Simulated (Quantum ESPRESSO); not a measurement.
# The K absorption edge of As

As in the trigonal space group R3̄m; a = 3.762 Å and c = 10.542 Å. The nearest neighbours of the As atom in question are three As at 2.51 Å. Quantum ESPRESSO's XSpectra gave the spectrum, with PBE and dipole transitions into the empty bands. One of the 12 atoms of the repeated cell carries a core hole, and the excited electron sits in the lowest empty state. The lines are broadened by a Lorentzian of 1.07 eV half width that widens to 1.75 eV at 25 eV.

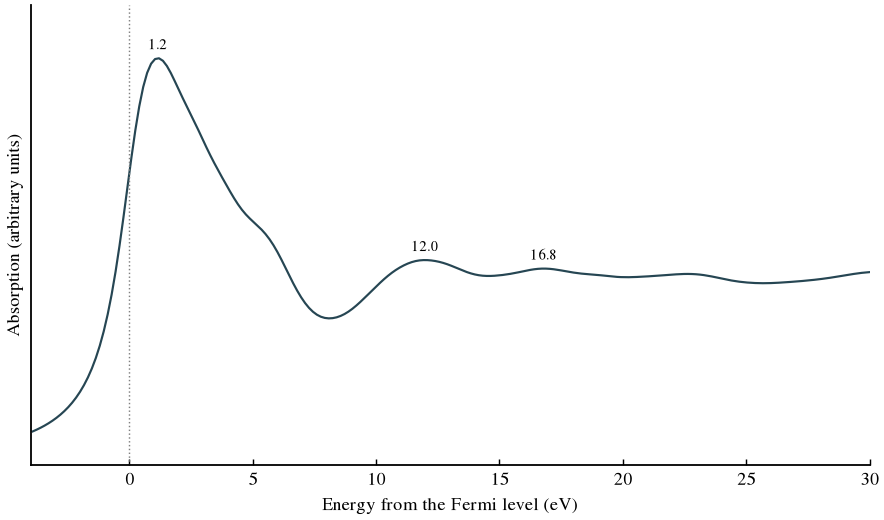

The curve maps the empty p states around the As atom, as the electron comes from a 1s level. The curve peaks 1.2 eV above the Fermi level; further maxima stand at 12.0 eV and 16.8 eV (50 % and 48 % of its height). It climbs through half its greatest height at −0.5 eV. The holes repeat every 6.5 Å, close enough that they may still act on each other.

Values given without a source come from calculations.

Run times and hardware (PBE, As, cutoff 40 Ry), all on 4 MPI ranks of Arm Neoverse V1, shared host:

| program | run | atoms | k-mesh | core hole | wall time |
| --- | --- | --- | --- | --- | --- |
| Quantum ESPRESSO's pw.x | SCF | 2 | 9×9×9 | – | 3.3 s |
| Quantum ESPRESSO's pw.x | SCF | 12 | 4×4×4 | XCH | 39 s |
| Quantum ESPRESSO's xspectra.x | absorption spectrum | 12 | 4×4×4 | XCH | 2.7 min |

Each time is that of one step. Some steps read the files of earlier runs, which need not all be listed here.

[This study's Quantum ESPRESSO runs used version 7.5.]
